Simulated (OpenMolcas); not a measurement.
Multiconfigurational calculation, with input and output: Bi

- system: Bi.
- method: state-averaged SS-RASPT2, IPEA shift 0.25, imaginary shift 0.1 hartree, closed shells 5d 6s correlated, active space 3 electrons in the shells 6p 6d 7s; RAS3 6d 7s with at most 1 electron, basis ANO-RCC, DKH2 scalar Hamiltonian, spin-orbit coupling by RASSI with atomic mean-field integrals (OpenMolcas)

Results in brief:

- outcome: converged
- lowest level: 6p³ ⁴S°₃/₂
- first excited level: 6p³ ²D°₃/₂, 10,489 cm⁻¹
- energy of the lowest spin-free term: −21510.39174 hartree
- energy of the lowest spin-orbit level: −21510.41260 hartree
- CASPT2 correlation energy: −0.5098 hartree
- largest spread among components of a term: 97.9 cm⁻¹
- lowest reference weight: 0.890
- hardware: 1 thread of Intel Xeon (Sapphire Rapids), 16 GiB of memory available, shared host
- wall time: 1.7 min

Remarks:

The components of ²D°, which symmetry makes degenerate, are split by 98 cm⁻¹ in CASPT2, and those of 1 more by over 50 cm⁻¹. This is an artefact; the levels of such states rest on averages and are uncertain by about as much. The run is of multi-state type; this report uses its single-state energies. To bear in mind: spin-orbit splittings of 6p ions too small; only configurations of the active space are included; spin-free states above about 59,000 cm⁻¹ are left out of the spin-orbit step.

Input file:
```
&GATEWAY
Coord
1

Bi 0.0 0.0 0.0
Basis=ANO-RCC
Group=XYZ
NoMove
AngMom=0.0 0.0 0.0
AMFI
&SEWARD
&RASSCF
FileOrb=start.orb
Symmetry=2
Spin=4
nActEl=3 0 1
Inactive=21 19
Ras2=0 3
Ras3=6 0
CIRoot=1 1 1
SDav=1
CIMx=300
Iter=120 100
PrWF=0.3
OrbListing=Nothing
MaxOrb=0
Thrs=2.0e-7 1.0e-1 5.0e-4
Atom
>>> COPY $Project.JobIph JOB001
&RASSCF
FileOrb=start.orb
Symmetry=2
Spin=2
nActEl=3 0 1
Inactive=21 19
Ras2=0 3
Ras3=6 0
CIRoot=8 8 1
SDav=8
CIMx=300
Iter=120 100
PrWF=0.3
OrbListing=Nothing
MaxOrb=0
Thrs=2.0e-7 1.0e-1 5.0e-4
Atom
>>> COPY $Project.JobIph JOB002
&RASSCF
FileOrb=start.orb
Symmetry=1
Spin=4
nActEl=3 0 1
Inactive=21 19
Ras2=0 3
Ras3=6 0
CIRoot=15 15 1
SDav=18
CIMx=300
Iter=120 100
PrWF=0.3
OrbListing=Nothing
MaxOrb=0
Thrs=2.0e-7 1.0e-1 5.0e-4
Atom
>>> COPY $Project.JobIph JOB003
&RASSCF
FileOrb=start.orb
Symmetry=1
Spin=2
nActEl=3 0 1
Inactive=21 19
Ras2=0 3
Ras3=6 0
CIRoot=8 8 1
SDav=54
CIMx=300
Iter=120 100
PrWF=0.3
OrbListing=Nothing
MaxOrb=0
Thrs=2.0e-7 1.0e-1 5.0e-4
Atom
>>> COPY $Project.JobIph JOB004
&RASSI
NrOfJobIphs=4 1 8 15 8
1
1 2 3 4 5 6 7 8
1 2 3 4 5 6 7 8 9 10 11 12 13 14 15
1 2 3 4 5 6 7 8
IphNames
JOB001
JOB002
JOB003
JOB004
EJob
SpinOrbit
DIPRint=1.0
SOCoupling=1000.0
Subsets=2
MEES
Property=10
'ANGMOM' 1 'ANGMOM' 2 'ANGMOM' 3 'MLTPL  1' 1 'MLTPL  1' 2 'MLTPL  1' 3
'AMFI' 1 'AMFI' 2 'AMFI' 3 'MLTPL  2' 6
SOProperty=3
'ANGMOM' 1 'ANGMOM' 2 'ANGMOM' 3
>>> COPY JOB001 $Project.JobIph
&CASPT2
Multistate=1 1
Frozen=15 19
IPEA=0.25
Imaginary=0.1
MaxIter=60
WThr=0.0 0.3 0.05
PrWF=0.5
NoMix
>>> COPY JOB002 $Project.JobIph
&CASPT2
Multistate=8 1 2 3 4 5 6 7 8
Frozen=15 19
IPEA=0.25
Imaginary=0.1
MaxIter=60
WThr=0.0 0.3 0.05
PrWF=0.5
NoMix
>>> COPY JOB003 $Project.JobIph
&CASPT2
Multistate=15 1 2 3 4 5 6 7 8 9 10 11 12 13 14 15
Frozen=15 19
IPEA=0.25
Imaginary=0.1
MaxIter=60
WThr=0.0 0.3 0.05
PrWF=0.5
NoMix
>>> COPY JOB004 $Project.JobIph
&CASPT2
Multistate=8 1 2 3 4 5 6 7 8
Frozen=15 19
IPEA=0.25
Imaginary=0.1
MaxIter=60
WThr=0.0 0.3 0.05
PrWF=0.5
NoMix
```

The file start.orb holds starting orbitals from an earlier step. A driver script formed the levels outside the program, from RASSI's spin-orbit matrix and the CASPT2 energies (for multi-state variants, the effective Hamiltonian), averaged over the components of each term or state. The log and the time are those of the CASPT2 step.

Run as:
```bash
OMP_NUM_THREADS=1 MOLCAS_MEM=2252 MOLCAS_PROJECT=a pymolcas a.inp > a.log  # once for each step of the input, in one work folder
```

The program's output (extracts):
```
--- CASPT2 ---
Orbital specifications:
      -----------------------

      Symmetry species                           1   2
                                                ag  au
      Frozen orbitals                           15  19
      Inactive orbitals                          6   0
      Active orbitals                            6   3
      Secondary orbitals                        65  50
      Deleted orbitals                           0   0
      Number of basis functions                 92  72
Type of calculation                        SS-CASPT2
      Fock operator                              state-specific
      IPEA shift                                 0.25
      Real shift                                 0.00
      Imaginary shift                            0.10
      The input orbitals will be transformed to quasi-canonical
Reference energy:      -21509.8819601894
      E2 (Non-variational):      -0.5094870331
      Shift correction:          -0.0002953010
      E2 (Variational):          -0.5097823341
      Total energy:          -21510.3917425235
      Residual norm:              0.0000002432
      Reference weight:           0.90693
      Contributions to the CASPT2 correlation energy
      Active & Virtual Only:         -0.0039406833
      One Inactive Excited:          -0.1059352353
      Two Inactive Excited:          -0.3996111145
::    CASPT2 Root  1     Total energy: -21510.39174252
--- CASPT2 ---
Orbital specifications:
      -----------------------

      Symmetry species                           1   2
                                                ag  au
      Frozen orbitals                           15  19
      Inactive orbitals                          6   0
      Active orbitals                            6   3
      Secondary orbitals                        65  50
      Deleted orbitals                           0   0
      Number of basis functions                 92  72
Type of calculation                        MS-CASPT2
      Fock operator                              state-specific
      IPEA shift                                 0.25
      Real shift                                 0.00
      Imaginary shift                            0.10
      The input orbitals will be transformed to quasi-canonical
Reference energy:      -21509.8247833633
      E2 (Non-variational):      -0.5229333889
      Shift correction:          -0.0004479311
      E2 (Variational):          -0.5233813200
      Total energy:          -21510.3481646832
      Residual norm:              0.0000004237
      Reference weight:           0.89612
      Contributions to the CASPT2 correlation energy
      Active & Virtual Only:         -0.0149825485
      One Inactive Excited:          -0.1058306480
      Two Inactive Excited:          -0.4021201924
Reference energy:      -21509.8247833633
      E2 (Non-variational):      -0.5227707693
      Shift correction:          -0.0004446284
      E2 (Variational):          -0.5232153977
      Total energy:          -21510.3479987610
      Residual norm:              0.0000003516
      Reference weight:           0.89634
      Contributions to the CASPT2 correlation energy
      Active & Virtual Only:         -0.0149385048
      One Inactive Excited:          -0.1057293486
      Two Inactive Excited:          -0.4021029159
::    CASPT2 Root  1     Total energy: -21510.34816468
::    CASPT2 Root  2     Total energy: -21510.34799876
::    CASPT2 Root  3     Total energy: -21510.34806185
::    CASPT2 Root  4     Total energy: -21510.34807212
::    CASPT2 Root  5     Total energy: -21510.34771870
::    CASPT2 Root  6     Total energy: -21510.30896063
::    CASPT2 Root  7     Total energy: -21510.30898533
::    CASPT2 Root  8     Total energy: -21510.30898596
::    MS-CASPT2 Root  1     Total energy: -21510.34844129
::    MS-CASPT2 Root  2     Total energy: -21510.34819369
::    MS-CASPT2 Root  3     Total energy: -21510.34802583
::    MS-CASPT2 Root  4     Total energy: -21510.34791248
::    MS-CASPT2 Root  5     Total energy: -21510.34744307
::    MS-CASPT2 Root  6     Total energy: -21510.30902904
::    MS-CASPT2 Root  7     Total energy: -21510.30898498
::    MS-CASPT2 Root  8     Total energy: -21510.30891764
--- CASPT2 ---
Orbital specifications:
      -----------------------

      Symmetry species                           1   2
                                                ag  au
      Frozen orbitals                           15  19
      Inactive orbitals                          6   0
      Active orbitals                            6   3
      Secondary orbitals                        65  50
      Deleted orbitals                           0   0
      Number of basis functions                 92  72
Type of calculation                        MS-CASPT2
      Fock operator                              state-specific
      IPEA shift                                 0.25
      Real shift                                 0.00
      Imaginary shift                            0.10
      The input orbitals will be transformed to quasi-canonical
Reference energy:      -21509.6857504055
      E2 (Non-variational):      -0.5135201923
      Shift correction:          -0.0004614339
      E2 (Variational):          -0.5139816262
      Total energy:          -21510.1997320317
      Residual norm:              0.0000000909
      Reference weight:           0.89916
      Contributions to the CASPT2 correlation energy
      Active & Virtual Only:         -0.0101026006
      One Inactive Excited:          -0.0880528233
      Two Inactive Excited:          -0.4153647684
Reference energy:      -21509.6857504014
      E2 (Non-variational):      -0.5135201898
      Shift correction:          -0.0004614318
      E2 (Variational):          -0.5139816216
      Total energy:          -21510.1997320229
      Residual norm:              0.0000000908
      Reference weight:           0.89916
      Contributions to the CASPT2 correlation energy
      Active & Virtual Only:         -0.0101025945
      One Inactive Excited:          -0.0880528270
      Two Inactive Excited:          -0.4153647683
::    CASPT2 Root  1     Total energy: -21510.19973203
::    CASPT2 Root  2     Total energy: -21510.19973202
::    CASPT2 Root  3     Total energy: -21510.19973200
::    CASPT2 Root  4     Total energy: -21510.13636497
::    CASPT2 Root  5     Total energy: -21510.13632348
::    CASPT2 Root  6     Total energy: -21510.13635412
::    CASPT2 Root  7     Total energy: -21510.13638063
::    CASPT2 Root  8     Total energy: -21510.13646769
::    CASPT2 Root  9     Total energy: -21510.13624862
::    CASPT2 Root 10     Total energy: -21510.13618614
::    CASPT2 Root 11     Total energy: -21510.12417851
::    CASPT2 Root 12     Total energy: -21510.12417851
::    CASPT2 Root 13     Total energy: -21510.12417850
::    CASPT2 Root 14     Total energy: -21510.12422173
::    CASPT2 Root 15     Total energy: -21510.12420041
::    MS-CASPT2 Root  1     Total energy: -21510.19973214
::    MS-CASPT2 Root  2     Total energy: -21510.19973207
::    MS-CASPT2 Root  3     Total energy: -21510.19973205
::    MS-CASPT2 Root  4     Total energy: -21510.13651179
::    MS-CASPT2 Root  5     Total energy: -21510.13648017
::    MS-CASPT2 Root  6     Total energy: -21510.13644189
::    MS-CASPT2 Root  7     Total energy: -21510.13643225
::    MS-CASPT2 Root  8     Total energy: -21510.13630979
::    MS-CASPT2 Root  9     Total energy: -21510.13612689
::    MS-CASPT2 Root 10     Total energy: -21510.13610164
::    MS-CASPT2 Root 11     Total energy: -21510.12420052
::    MS-CASPT2 Root 12     Total energy: -21510.12419324
::    MS-CASPT2 Root 13     Total energy: -21510.12416997
::    MS-CASPT2 Root 14     Total energy: -21510.12416556
::    MS-CASPT2 Root 15     Total energy: -21510.12414937
--- CASPT2 ---
Orbital specifications:
      -----------------------

      Symmetry species                           1   2
                                                ag  au
      Frozen orbitals                           15  19
      Inactive orbitals                          6   0
      Active orbitals                            6   3
      Secondary orbitals                        65  50
      Deleted orbitals                           0   0
      Number of basis functions                 92  72
Type of calculation                        MS-CASPT2
      Fock operator                              state-specific
      IPEA shift                                 0.25
      Real shift                                 0.00
      Imaginary shift                            0.10
      The input orbitals will be transformed to quasi-canonical
Reference energy:      -21509.6738661099
      E2 (Non-variational):      -0.5171187684
      Shift correction:          -0.0006063580
      E2 (Variational):          -0.5177251265
      Total energy:          -21510.1915912363
      Residual norm:              0.0000001571
      Reference weight:           0.89392
      Contributions to the CASPT2 correlation energy
      Active & Virtual Only:         -0.0121125616
      One Inactive Excited:          -0.0887503159
      Two Inactive Excited:          -0.4162558910
Reference energy:      -21509.6738661063
      E2 (Non-variational):      -0.5171183747
      Shift correction:          -0.0006063095
      E2 (Variational):          -0.5177246842
      Total energy:          -21510.1915907905
      Residual norm:              0.0000001571
      Reference weight:           0.89392
      Contributions to the CASPT2 correlation energy
      Active & Virtual Only:         -0.0121124630
      One Inactive Excited:          -0.0887500201
      Two Inactive Excited:          -0.4162558916
::    CASPT2 Root  1     Total energy: -21510.19159124
::    CASPT2 Root  2     Total energy: -21510.19159079
::    CASPT2 Root  3     Total energy: -21510.19159260
::    CASPT2 Root  4     Total energy: -21510.16893759
::    CASPT2 Root  5     Total energy: -21510.16891226
::    CASPT2 Root  6     Total energy: -21510.16893318
::    CASPT2 Root  7     Total energy: -21510.16894687
::    CASPT2 Root  8     Total energy: -21510.16905273
::    MS-CASPT2 Root  1     Total energy: -21510.19159261
::    MS-CASPT2 Root  2     Total energy: -21510.19159124
::    MS-CASPT2 Root  3     Total energy: -21510.19159079
::    MS-CASPT2 Root  4     Total energy: -21510.16907977
::    MS-CASPT2 Root  5     Total energy: -21510.16899800
::    MS-CASPT2 Root  6     Total energy: -21510.16893364
::    MS-CASPT2 Root  7     Total energy: -21510.16892284
::    MS-CASPT2 Root  8     Total energy: -21510.16884837
```

Spin-orbit levels, grouped by J and assigned:

| Configuration | Level | E (cm⁻¹) | LS purity (%) | Landé g |
| --- | --- | --- | --- | --- |
| 6p³ | ⁴S°₃/₂ | 0 | 71 | 1.760 |
| 6p³ | ²D°₃/₂ | 10,490 | 68 | 1.113 |
| 6p³ | ²D°₅/₂ | 14,180 | 100 | 1.200 |
| 6p³ | ²P°₁/₂ | 22,740 | 100 | 0.666 |
| 6p³ | ²P°₃/₂ | 31,010 | 70 | 1.263 |
| 6p² 7s | ⁴P₁/₂ | 37,760 | 83 | 2.338 |
| 6p² 7s | ⁴P₃/₂ | 42,230 | 90 | 1.693 |
| 6p² 7s | ²P₁/₂ | 43,540 | 83 | 0.997 |
| 6p² 7s | ⁴P₅/₂ | 45,790 | 57 | 1.430 |
| 6p² 7s | J = 3/2 (even, mixed) | 46,080 | 48 | 1.080 |

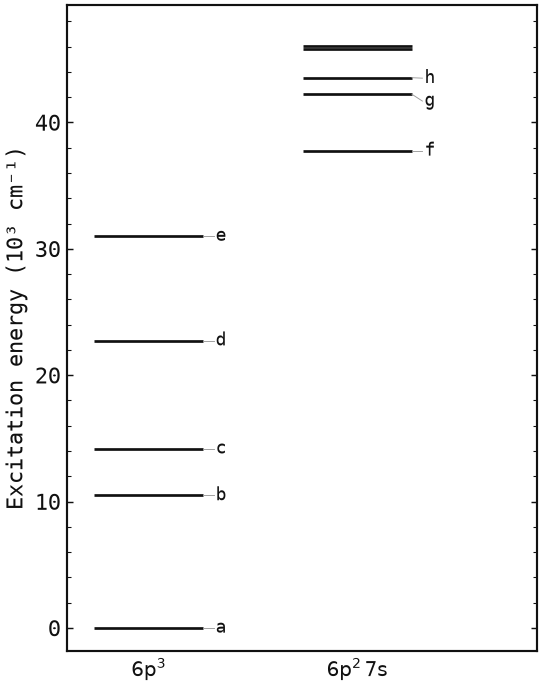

Figure 1. The lowest computed levels of neutral bismuth, 8 of them lettered. a: 6p³ ⁴S°₃/₂ at 0; b: 6p³ ²D°₃/₂ at 10,500 cm⁻¹; c: 6p³ ²D°₅/₂ at 14,200 cm⁻¹; d: 6p³ ²P°₁/₂ at 22,700 cm⁻¹; e: 6p³ ²P°₃/₂ at 31,000 cm⁻¹; f: 6p² 7s ⁴P₁/₂ at 37,800 cm⁻¹; g: 6p² 7s ⁴P₃/₂ at 42,200 cm⁻¹; h: 6p² 7s ²P₁/₂ at 43,500 cm⁻¹.
